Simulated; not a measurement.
**What other settings do to the phonons of SiC (Moissanite, P6_3mc)**

Aim: a phonon run on SiC (Moissanite, P6_3mc) at the usual settings, then tests of other inputs against it.

Method: DFT LDA, scalar-relativistic, plane waves, PAW.

### 1. The starting structure

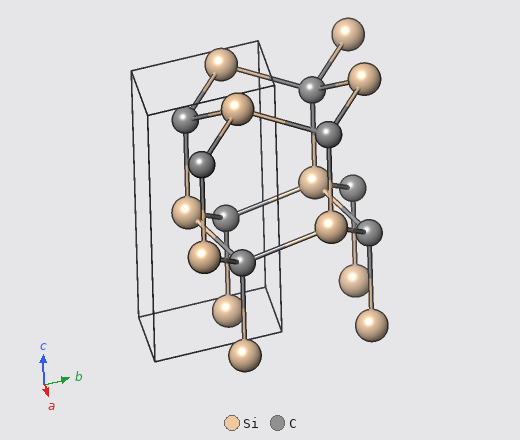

The cell as given, slightly off an axis (silicon light orange, carbon grey). 2×2×1 cells are drawn. Some periodic images of atoms are drawn too.

Coordinates:

```cif
data_structure
_symmetry_space_group_name_H-M 'P 1'
_symmetry_Int_Tables_number 1
_cell_length_a 3.0564
_cell_length_b 3.0564
_cell_length_c 5.0158
_cell_angle_alpha 90.000
_cell_angle_beta 90.000
_cell_angle_gamma 120.000
_cell_volume 40.58
loop_
_atom_site_label
_atom_site_type_symbol
_atom_site_fract_x
_atom_site_fract_y
_atom_site_fract_z
_atom_site_occupancy
Si1 Si 0.33333 0.66667 0.00459 1
Si2 Si 0.66667 0.33333 0.50459 1
C3 C 0.33333 0.66667 0.38041 1
C4 C 0.66667 0.33333 0.88041 1
```

### 2. Linear response at the zone centre

The cell comes from relaxations at this level that are not shown. The zone centre is the only wavevector solved here; it holds the modes that light can see, as far as symmetry allows. The response to a homogeneous field gives the Born charges and the dielectric tensor, and its change with displacement the Raman tensors.

File input.yaml:

```yaml
crystal:
  lattice:
    - [3.0564377509, 0.0, 0.0]
    - [-1.5282188755, 2.6469527374, 0.0]
    - [0.0, 0.0, 5.0158033645]
  atoms:
    - { symbol: Si, position: [0.3333333333, 0.6666666667, 0.0045875659] }
    - { symbol: Si, position: [0.6666666667, 0.3333333333, 0.5045875659] }
    - { symbol: C, position: [0.3333333333, 0.6666666667, 0.3804124341] }
    - { symbol: C, position: [0.6666666667, 0.3333333333, 0.8804124341] }
kpoints:
  mp_grid: { grid: [9, 9, 6] }
hamiltonian:
  xc: lda
scf:
  occupations: { method: fixed }
output:
  eigenvalues: true
phonons:
  method: dfpt
  dielectric: true
  rigid_motions: translations
  raman: true
```

Launch:

```sh
dft run input.yaml --threads 4 --pin off --max-ram 7168MiB --backend cpu --events-out ev --progress --plain --runs-dir out
```

Numbers of over 12 decimals in the logs are rounded to 6 here.

The program printed:

```text
Engine: dft, aarch64-unknown-linux-gnu
Pseudopotentials: kind: paw
Pseudopotential: Si, paw, valence charge 4, recommended cutoff 420 eV (normal), Si.paw
Pseudopotential: C, paw, valence charge 4, recommended cutoff 420 eV (normal), C.paw
Functional definition: SPW92
  exchange = slater_x
  correlation = pw_c
Crystal: 4 atoms, lattice volume = 40.579 Å³
Basis set: ecut = 420 eV, 785 PW (Γ), exchange–correlation on 48×48×72 points (8 copies of the dense FFT grid, shifted against one another)
Bands: 12, of which v1, the nominal top of the filled ones, is band 8 counted from 1 (7 counted from 0)
Symmetry: 12 space group operations
k-points: 140 of 486 (irreducible under 2 space group operations, time reversal used)
Non-local potential: Si, projectors of the file, l = 0: 2, l = 1: 2, l = 2: 2
Non-local potential: C, projectors of the file, l = 0: 2, l = 1: 2, l = 2: 1
PAW form: soft (Blöchl's): semilocal exchange-correlation on the pseudo side does not see the compensation charge
PAW frozen core: Si, regenerated for the run's functional, and the local potential with it (the file was generated under x = pbe(κ = 0.804, μ = 0.219515), c = pbe(β = 0.066725))
PAW frozen core: C, regenerated for the run's functional, and the local potential with it (the file was generated under x = pbe(κ = 0.804, μ = 0.219515), c = pbe(β = 0.066725))
PAW one-centre angular grid: Si, 110 points (default); XC on 64 Gauss nodes
PAW one-centre angular grid: C, 110 points (default); XC on 64 Gauss nodes
Initial density: superposition of atomic densities (neutral atoms: chi_scale 0, normalization atom), corrected by the library's trained network
Initial wavefunctions: pseudopotential atomic-orbital guess
Functional: x = slater, c = lda
SCF iter   1: F=—  HF=-1704.399755 eV  |F-HF|=—  |Δ(HF+E_count)|=         —  Δρ=7.74e-3  dr2=2.51e-2  ethr=1.77e-3  ⟨swp⟩=4.2  Hψ=9678  notcnv=0  defer=275
preconditioner: auto → none  [insulator: Δε(μ)=2.049 eV  Ē_g=11.903 eV  n_scr=2 (ndim 8)  ℏωp=23.3 eV  f_vac=0.000  ε∞_Penn≈4.8]
SCF iter   2: F=—  HF=-1704.392819 eV  |F-HF|=—  |Δ(HF+E_count)|=   6.94e-3  Δρ=3.45e-3  dr2=2.20e-3  ethr=1.57e-4  ⟨swp⟩=2.9  Hψ=4056  notcnv=0  defer=277
SCF iter   3: F=—  HF=-1704.392230 eV  |F-HF|=—  |Δ(HF+E_count)|=   5.89e-4  Δρ=1.42e-3  dr2=3.42e-4  ethr=1.38e-5  ⟨swp⟩=2.7  Hψ=2971  notcnv=0  defer=276
SCF iter   4: F=—  HF=-1704.392146 eV  |F-HF|=—  |Δ(HF+E_count)|=   8.36e-5  Δρ=3.49e-4  dr2=2.12e-5  ethr=2.14e-6  ⟨swp⟩=1.0  Hψ=1680  notcnv=0  defer=22
SCF iter   5: F=—  HF=-1704.392142 eV  |F-HF|=—  |Δ(HF+E_count)|=   4.37e-6  Δρ=3.49e-5  dr2=2.21e-7  ethr=1.32e-7  ⟨swp⟩=2.0  Hψ=2626  notcnv=0
SCF iter   6: F=—  HF=-1704.392142 eV  |F-HF|=—  |Δ(HF+E_count)|=   3.57e-7  Δρ=3.38e-6  dr2=1.72e-9  ethr=1.38e-9  ⟨swp⟩=2.0  Hψ=2647  notcnv=0
SCF iter   7: F=-1704.392142 eV  HF=-1704.392142 eV  |F-HF|=1.82e-12  |Δ(HF+E_count)|=  6.82e-12  Δρ=2.42e-7  dr2=9.65e-12  ethr=1.00e-12  ⟨swp⟩=7.2  Hψ=9886  notcnv=0
SCF 1 converged in 7 iterations: F = -1704.392142 eV  dr2 = 9.65e-12
  greatest PAW one-centre occupation: 0.640 electrons in one spin orbital (limit 2), on the C atom at site 3 (counted from 0), in its partial waves of l = 0
NSCF: frozen V_eff on 4 k-points
DFPT response loops at Γ: preconditioner auto → Resta (q_TF=auto, 2.336 Å⁻¹)  ε∞=5.3 (no band partly filled); β = 1.00, the filter's whole step (`scf.mixing.beta` (0.50) is not read by the response loops at its default; to damp them type it under 1.00, their step now; it binds the ground state too); Broyden in place of MSR1
── the response to a field inside a basis, on 14×14×8 k-points: an SCF that follows is theirs, and a resumed run solves both again ──
Bands: 9, of which v1, the nominal top of the filled ones, is band 8 counted from 1 (7 counted from 0)
k-points: 224
Initial density: handed on by an earlier stage of this run
Initial wavefunctions: pseudopotential atomic-orbital guess (no wavefunctions were taken with the density)
Eigensolver: Dense (224 Hₖ)
SCF iter   1: F=—  HF=-1704.396752 eV  |F-HF|=—  |Δ(HF+E_count)|=         —  Δρ=3.88e-4  dr2=9.55e-6  ethr=1.00e-1
preconditioner: auto → none  [insulator: Δε(μ)=2.269 eV  Ē_g=10.160 eV  n_scr=2 (ndim 8)  ℏωp=23.3 eV  f_vac=0.000  ε∞_Penn≈6.3]
SCF iter   2: F=—  HF=-1704.396754 eV  |F-HF|=—  |Δ(HF+E_count)|=   1.82e-6  Δρ=1.89e-4  dr2=2.17e-6  ethr=5.97e-8
SCF iter   3: F=—  HF=-1704.396755 eV  |F-HF|=—  |Δ(HF+E_count)|=   9.80e-7  Δρ=3.93e-5  dr2=4.48e-7  ethr=1.36e-8
SCF iter   4: F=—  HF=-1704.396755 eV  |F-HF|=—  |Δ(HF+E_count)|=   1.22e-7  Δρ=3.54e-6  dr2=1.62e-9  ethr=2.80e-9
SCF iter   5: F=-1704.396755 eV  HF=-1704.396755 eV  |F-HF|=4.55e-13  |Δ(HF+E_count)|=  5.66e-11  Δρ=2.53e-7  dr2=9.56e-12  ethr=1.01e-11
SCF 1 converged in 5 iterations: F = -1704.396755 eV  dr2 = 9.56e-12
DFPT response loops at Γ: preconditioner auto → Resta (q_TF=auto, 2.336 Å⁻¹)  ε∞=5.1 (no band partly filled); β = 1.00, the filter's whole step (`scf.mixing.beta` (0.50) is not read by the response loops at its default; to damp them type it under 1.00, their step now; it binds the ground state too); Broyden in place of MSR1
DFPT response loops at Γ: mixed as the last ones told, above
SCF converged after 7 iterations
Free energy (F): -1704.392142 eV
Harris-Foulkes:  -1704.392142 eV  (|F-HF|=1.82e-12)
Internal energy: -1704.392142 eV  (E = F + TS)
E sigma→0 (E₀):  -1704.392142 eV
Fermi energy:    9.638660 eV
--- Per-component energies (eV) ---
  E_band       = 57.306211
  E_kinetic    = 273.699632
  E_local      = -211.952611  (includes V_loc(G=0)·N_el)
  E_nonlocal   = 108.322941
  E_hartree    = 64.083190
  E_xc         = -210.216030
  E_vxc        = -219.761564  (∫ρ·V_xc dr)
  E_paw        = -1156.145331  (= ΣΔE_a)
  E_vpaw       = -21.168578  (= ΣTr[D̂ρ^β])
  E_aug_tail   = 0.000030  (compensation charges beyond the density's cutoff)
  E_ewald      = -572.478290
  E_core_change = 0.294326  (= ΣΔE_core)
  E_smearing   = -0.000000  (= −TS)
  E_closure    = -0.000000  (closes the sum)
  Σ components = -1704.392142   (vs F -1704.392142, Δ=0.00e0)
--- Band table (eV; the first three rows and the last of 140) ---
  k-point 0: bands = [... 4 lower, 8.3135, 9.5261, 9.6387, 9.6387, 14.5547, 16.0450, 16.3144, 16.3144]
  k-point 1: bands = [... 4 lower, 8.3900, 8.7967, 9.5354, 9.5354, 14.6788, 16.3581, 16.3581, 16.5608]
  k-point 2: bands = [... 4 lower, 8.6068, 8.6068, 9.2652, 9.2652, 15.0447, 16.3716, 16.5591, 16.5591]
  k-point 139: bands = [... 4 lower, 5.5025, 5.5025, 7.3536, 7.3536, 14.5238, 14.5238, 16.8108, 16.8108]
--- Phonons (Γ-DFPT): 4 representative perturbations + reference, on 140 of 486 k-points (Σ response iterations 12) ---
  k mesh reduced under 2 symmetry operations, with k and −k counted as one. Each operation leaves every solved perturbation unchanged. A smaller set is not considered because the run solves the response to a homogeneous field
  ASR residual: 2.368e-4 → 0.000e0 eV/Å²; symmetrization residual: 1.738e-6 eV/Å²
  ASR residual per site (eV/Å²): 6.28e-5 6.28e-5 2.37e-4 2.37e-4
  Γ frequencies (cm⁻¹): 0.00 0.00 0.00 257.93 257.93 599.14 767.49 767.49 770.91 801.08 801.08 840.51
  ε∞ (high-frequency dielectric tensor):
        6.892068     0.000000    -0.000000
        0.000000     6.892068    -0.000000
       -0.000000    -0.000000     7.245688
  ε⁰ (static dielectric tensor: ions relaxed, cell fixed):
       10.150900     0.000000    -0.000000
        0.000000    10.150900    -0.000000
       -0.000000    -0.000000    11.302406
  ε⁰ − ε∞ (ionic part):
        3.258831    -0.000000    -0.000000
       -0.000000     3.258831    -0.000000
       -0.000000    -0.000000     4.056718
  softest optical mode at Γ: 257.93 cm⁻¹; the repairs (sum rule, projections) moved no ω² at Γ by more than (2.42 cm⁻¹)²
  Born effective charges Z* (e; rows j = field, columns β = displacement):
    site 0:
         2.69343    0.00000   -0.00000
         0.00000    2.69343    0.00000
        -0.00000    0.00000    2.89197
    site 1:
         2.69343    0.00000   -0.00000
         0.00000    2.69343   -0.00000
        -0.00000   -0.00000    2.89197
    site 2:
        -2.69343   -0.00000    0.00000
        -0.00000   -2.69343    0.00000
         0.00000   -0.00000   -2.89197
    site 3:
        -2.69343   -0.00000    0.00000
        -0.00000   -2.69343   -0.00000
         0.00000    0.00000   -2.89197
  Z* charge neutrality: 3.780e-3 e pre-enforcement
  solved inside a basis spanned on kpoints, on 14×14×8 k-points transformed towards the longest dipole: ε∞ is read to err by 3.3e-2, Z* by 2.0e-2 e (field_mesh: kpoints solves on kpoints); Z* is corrected for what the basis lacks
  Raman tensors (in the event stream and the table raman_tensors.tsv): an entry may err by 2.0e-2 Å², one of the second-order susceptibility by 6.1e-2 pm/V (basis, points and sum rule); their sum over the sites missed zero by 4.832e-5 Å² ahead of its enforcement
  optical modes at Γ without the LO–TO term, one row a degenerate level:
      ω (cm⁻¹)  modes    IR ((D/Å)²/amu)  static Raman (Å⁴/amu)  depolarisation
        257.93      2             0.0000                 0.1572           0.750
        599.14      1             0.0000                 0.0000               —
        767.49      2             0.0000                19.7720           0.750
        770.91      1            45.8698                58.5134           0.748
        801.08      2            79.5760                16.6859           0.750
        840.51      1             0.0000                 0.0000               —
  optical modes at Γ + LO–TO along q̂ = [1.0000, 0.0000, 0.0000]:
      ω (cm⁻¹)  modes    IR ((D/Å)²/amu)  static Raman (Å⁴/amu)  depolarisation
        257.93      2             0.0000                 0.1572           0.750
        599.14      1             0.0000                 0.0000               —
        767.49      2             0.0000                19.7720           0.750
        770.91      1            45.8698                58.5134           0.748
        801.08      1            39.7880                 8.3429           0.750
        840.51      1             0.0000                 0.0000               —
        972.19      1            39.7880                35.6822           0.750
  optical modes at Γ + LO–TO along q̂ = [0.0000, 1.0000, 0.0000]:
      ω (cm⁻¹)  modes    IR ((D/Å)²/amu)  static Raman (Å⁴/amu)  depolarisation
        257.93      2             0.0000                 0.1572           0.750
        599.14      1             0.0000                 0.0000               —
        767.49      2             0.0000                19.7720           0.750
        770.91      1            45.8698                58.5134           0.748
        801.08      1            39.7880                 8.3429           0.750
        840.51      1             0.0000                 0.0000               —
        972.19      1            39.7880                35.6822           0.750
  optical modes at Γ + LO–TO along q̂ = [0.0000, 0.0000, 1.0000]:
      ω (cm⁻¹)  modes    IR ((D/Å)²/amu)  static Raman (Å⁴/amu)  depolarisation
        257.93      2             0.0000                 0.1572           0.750
        599.14      1             0.0000                 0.0000               —
        767.49      2             0.0000                19.7720           0.750
        801.08      2            79.5760                16.6859           0.750
        840.51      1             0.0000                 0.0000               —
        962.83      1            45.8698               113.7922           0.709
```

The job ended after 4.2 min (4 threads of Arm Neoverse N1, shared host; peak memory 1.5 GiB; 15 min of CPU time).

In the SCF lines HF is the Harris–Foulkes energy and dr2 the Hartree energy of the density residual, in eV; the loop may stop once dr2 is under the threshold and the program's other checks hold. Hψ counts applications of the Hamiltonian.

This step gave:

```yaml
gap_on_the_k_mesh: 2.132 eV
volume_per_atom: 10.14 Å³
sum_rule_residual_before_enforcement: 2.37e-4 eV/Å²
miss_of_the_charge_sum_rule: 0.003780 e
estimated_error_of_the_dielectric_tensor: 0.03347
estimated_error_of_the_born_charges: 0.02008 e
point_group: 6mm
highest_optical_mode_at_the_zone_centre_no_lo_to_term: 840.5 cm⁻¹
lowest_optical_zone_centre_mode: 257.9 cm⁻¹
mean_high_frequency_dielectric_constant: 7.010
largest_born_charge_third_of_the_trace: 2.760 e
mean_static_dielectric_constant: 10.53
top_of_the_zone_centre_spectrum_with_the_field: 972.2 cm⁻¹
```

Without the LO-TO term. Patterns of degenerate modes are one choice out of their space. Modes at Γ, with each element's share of the kinetic energy:

| mode | frequency (cm⁻¹) | symmetry | Si % | C % |
| --- | --- | --- | --- | --- |
| 1 | 0.0 | acoustic | 70 | 30 |
| 2 | 0.0 | acoustic | 70 | 30 |
| 3 | 0.0 | acoustic | 70 | 30 |
| 4 | 257.9 | E2 | 74 | 26 |
| 5 | 257.9 | E2 | 74 | 26 |
| 6 | 599.1 | B1 | 100 | 0 |
| 7 | 767.5 | E2 | 26 | 74 |
| 8 | 767.5 | E2 | 26 | 74 |
| 9 | 770.9 | A1 | 30 | 70 |
| 10 | 801.1 | E1 | 30 | 70 |
| 11 | 801.1 | E1 | 30 | 70 |
| 12 | 840.5 | B1 | 0 | 100 |

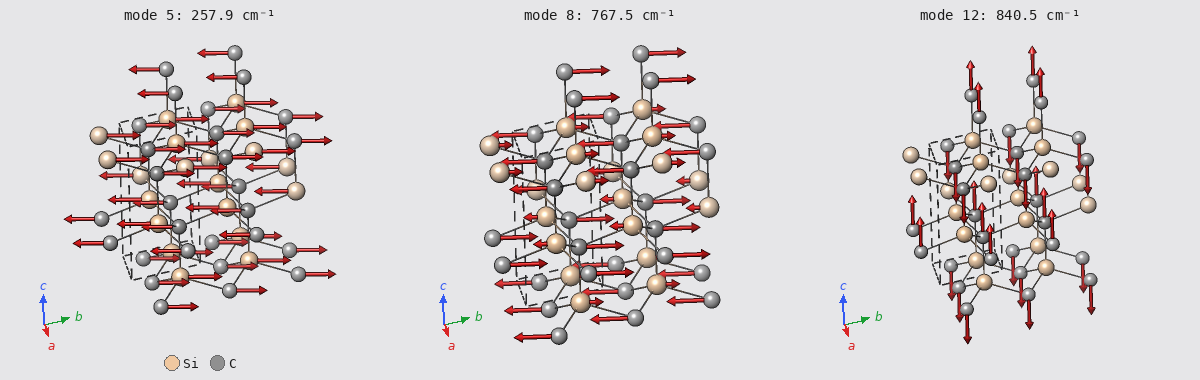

Displacement patterns of modes 5, 8 and 12 at Γ; arrows are exaggerated. 2×2×1 cells are drawn. Some periodic images of atoms are drawn too.

Before it was imposed, the acoustic sum rule was missed by 2.4e-4 eV/Å² and the charge sum rule by 0.0038 e. Small misses are needed for a sound result but don't prove that mesh and cutoff are converged. The lowest optical mode is real, 258 cm⁻¹.

### 3. Test: looser force threshold

The change under test: looser force threshold. Small displacements give small forces, which a loose threshold can swamp. Against the base run the input also has finite displacements, to which this key belongs, in place of linear response, in the unit cell, no field response, no Raman tensors and a cap on SCF iterations.

Changes to input.yaml since step 2:

```diff
@@ -16,2 +16,3 @@
   occupations: { method: fixed }
+  max_iter: 50
 output:
@@ -19,5 +20,5 @@
 phonons:
-  method: dfpt
-  dielectric: true
-  rigid_motions: translations
-  raman: true
+  method: fd
+  supercell: [1, 1, 1]
+  dr2_threshold: 0.0001
+  amplitude: 0.002
```

The program printed:

```text
Warning: phonons.dr2_threshold = 1e-4 eV is looser than this run's default, which is 1e-7 eV or tighter. The error in the forces grows as the threshold's square root, so leave the key out unless less accurate forces are enough
[...]
Crystal: 4 atoms, lattice volume = 40.579 Å³
Basis set: ecut = 420 eV, 785 PW (Γ)
Bands: 12, of which v1, the nominal top of the filled ones, is band 8 counted from 1 (7 counted from 0)
Symmetry: 12 space group operations
k-points: 48 of 486 (time reversal used)
[...]
SCF iter   1: F=—  HF=-1704.399754 eV  |F-HF|=—  |Δ(HF+E_count)|=         —  Δρ=7.73e-3  dr2=2.51e-2  ethr=1.77e-3  ⟨swp⟩=4.2  Hψ=3328  notcnv=0  defer=91
[...]
SCF iter   6: F=-1704.392141 eV  HF=-1704.392141 eV  |F-HF|=1.54e-10  |Δ(HF+E_count)|=   2.94e-8  Δρ=3.34e-6  dr2=1.66e-9  ethr=1.45e-9  ⟨swp⟩=7.0  Hψ=3605  notcnv=0
SCF 1 converged in 6 iterations: F = -1704.392141 eV  dr2 = 1.66e-9
[...]
Symmetry: 2 space group operations
k-points: 140 of 486 (time reversal used)
[...]
iter 1 solved again at ethr=5.69e-8 eV; its pass at ethr=3.10e-3 eV (dr2=9.10e-6 eV) is discarded
[...]
SCF iter   2: F=-1704.392095 eV  HF=-1704.392096 eV  |F-HF|=1.00e-6  |Δ(HF+E_count)|=   2.75e-6  Δρ=7.16e-5  dr2=1.70e-6  ethr=5.69e-8  ⟨swp⟩=4.0  Hψ=7824  notcnv=0
SCF 2 converged in 2 iterations: F = -1704.392095 eV  dr2 = 1.70e-6
[...]
SCF iter   2: F=-1704.392094 eV  HF=-1704.392095 eV  |F-HF|=3.30e-7  |Δ(HF+E_count)|=   3.02e-7  Δρ=3.83e-5  dr2=5.22e-7  ethr=1.06e-8  ⟨swp⟩=5.2  Hψ=6371  notcnv=0
SCF 3 converged in 2 iterations: F = -1704.392094 eV  dr2 = 5.22e-7
[...]
SCF iter   2: F=-1704.392095 eV  HF=-1704.392099 eV  |F-HF|=4.03e-6  |Δ(HF+E_count)|=   1.50e-5  Δρ=9.53e-5  dr2=5.38e-6  ethr=2.22e-7  ⟨swp⟩=4.2  Hψ=8012  notcnv=0
SCF 4 converged in 2 iterations: F = -1704.392095 eV  dr2 = 5.38e-6
[...]
SCF iter   2: F=-1704.392098 eV  HF=-1704.392099 eV  |F-HF|=1.17e-6  |Δ(HF+E_count)|=   1.22e-6  Δρ=4.73e-5  dr2=1.45e-6  ethr=3.37e-8  ⟨swp⟩=5.7  Hψ=6755  notcnv=0
SCF 5 converged in 2 iterations: F = -1704.392098 eV  dr2 = 1.45e-6
SCF converged after 6 iterations
Free energy (F): -1704.392141 eV
[...]
Internal energy: -1704.392141 eV  (E = F + TS)
E sigma→0 (E₀):  -1704.392141 eV
Fermi energy:    9.638657 eV
[...]
--- Forces (eV/Å), atoms counted from 1 ---
  atom   1  Si     0.00000000     0.00000000     0.00059042
  atom   2  Si    -0.00000000    -0.00000000     0.00059042
  atom   3  C      0.00000000    -0.00000000    -0.00060927
  atom   4  C     -0.00000000     0.00000000    -0.00060927
  max |Σ_I F_I| component: 3.77e-5 eV/Å
--- Band table (eV; the first three rows and the last of 48) ---
  k-point 0: bands = [... 4 lower, 8.3135, 9.5261, 9.6387, 9.6387, 14.5547, 16.0449, 16.3144, 16.3144]
  k-point 1: bands = [... 4 lower, 8.3900, 8.7967, 9.5354, 9.5354, 14.6788, 16.3581, 16.3581, 16.5608]
  k-point 2: bands = [... 4 lower, 8.6068, 8.6068, 9.2652, 9.2652, 15.0447, 16.3716, 16.5591, 16.5591]
  k-point 47: bands = [... 4 lower, 3.8754, 3.8754, 7.8899, 7.8899, 14.7508, 14.7508, 15.5835, 15.5835]
--- Phonons: 4 displaced members + reference (amplitude 0.002 Å, Σ member SCF iterations 8) ---
  symmetry images taken by strict's conditions (phonons.symmetry_images: auto; settled by no image being taken that strict refuses); asymmetry of the core-correction force 5.3e-8 eV/Å at the most on a site, 1.3e-7 eV/Å summed over every site of the supercell
  ASR residual: 7.855e-1 → 0.000e0 eV/Å²; symmetrization residual: 3.665e-3 eV/Å²
  largest component of a force at the reference: 6.1e-4 eV/Å
  ASR residual per site (eV/Å²): 8.45e-2 8.45e-2 7.86e-1 7.86e-1
[...]
density of states and harmonic sums: on the 23×23×12 q-mesh, interpolated from the force constants of a 1×1×1 supercell (no non-analytic term)
  largest difference from the sums on the solved wave vectors: F 1.80e-1 eV, S 4.39e-4 and C_V 2.58e-4 eV/K
  zero-point energy: 0.418038 eV/cell   skipped modes (ω ≤ 0): 3   left out of the sums: 3.94e-5 of the cell's modes: C_V's classical limit lies that fraction below 3 k_B per atom; for a crystal, a wire or a layer, F and S can be off by more, and a phonons.interpolated_qmesh denser along its periods is the remedy for the sampling
```

Wall time 8.1 s (4 threads); peak memory 0.39 GiB; 30 s of CPU time.

The run finished. A setting was moved off its sound value on purpose, so it serves as a test and not as the result.

The fault put into the input: a force threshold too loose for the displacement.

(Part 1 of 2 ends here.)

[Logs are printed without paths, hosts, clocks, repeated set-up lines and the standing remarks that a program may print on its own settings, such as how far it seeks lower states.]

[Hosts, paths, dates, database ids (printed as entryN), source tags and the programs' standing remarks are cut or masked in the printed files.]
